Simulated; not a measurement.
# Selenium: the dielectric function

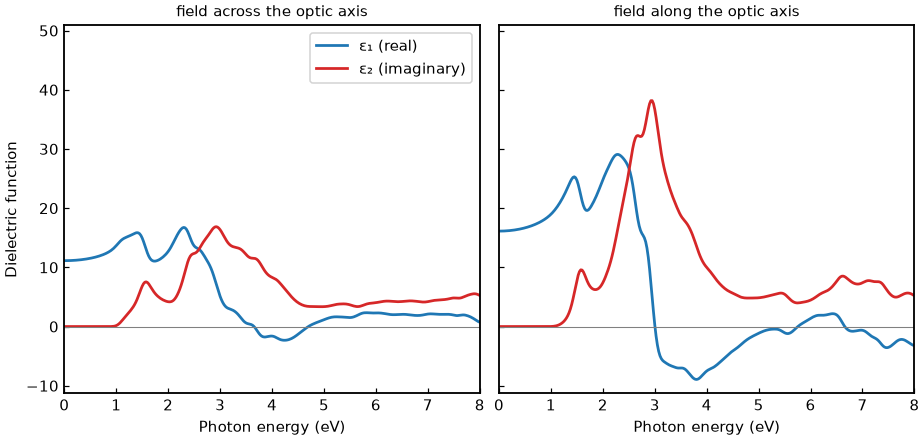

Selenium (Se), trigonal, space group P3₁21 (No. 152); a = 4.366 Å and c = 4.954 Å. The response was computed with PBEsol and spin–orbit coupling, from independent transitions between the bands, on a mesh of 9 × 9 × 7 k-points with the bands interpolated in between, with Gaussian lines of 0.17 eV full width.

The curve of ε₁ starts from ε∞ = 11.13 with the field across the optic axis, which gives a refractive index of 3.34 for light well below the gap. ε₂ is largest at 2.9 eV, where it reaches 16.9, with a further clear peak at 1.6 eV. Between 3.7 and 4.7 eV ε₁ is negative; at normal incidence a surface reflects 26 to 46 % of that light. With the field along the optic axis, ε₁ starts from 16.12 (an index of 4.01). ε₂ is largest at 3.0 eV, where it reaches 38.2, with further clear peaks at 1.6 and 6.6 eV. ε₁ first turns negative at 3.0 eV. The smallest vertical gap is 1.07 eV; what little ε₂ shows below it comes from the line width.

Local fields are left out. PBEsol as a rule gives too small a gap, so direct absorption probably starts at a higher energy in the real crystal.

Cost of the run (SCF, optical response and bands, PBEsol, spin-orbit, Se, 3 atoms, k-mesh 6×6×5, cutoff 420 eV, dense mesh 9×9×7): 3.7 min of wall time on 4 threads of Intel Xeon Platinum 8488C (Sapphire Rapids), shared host.
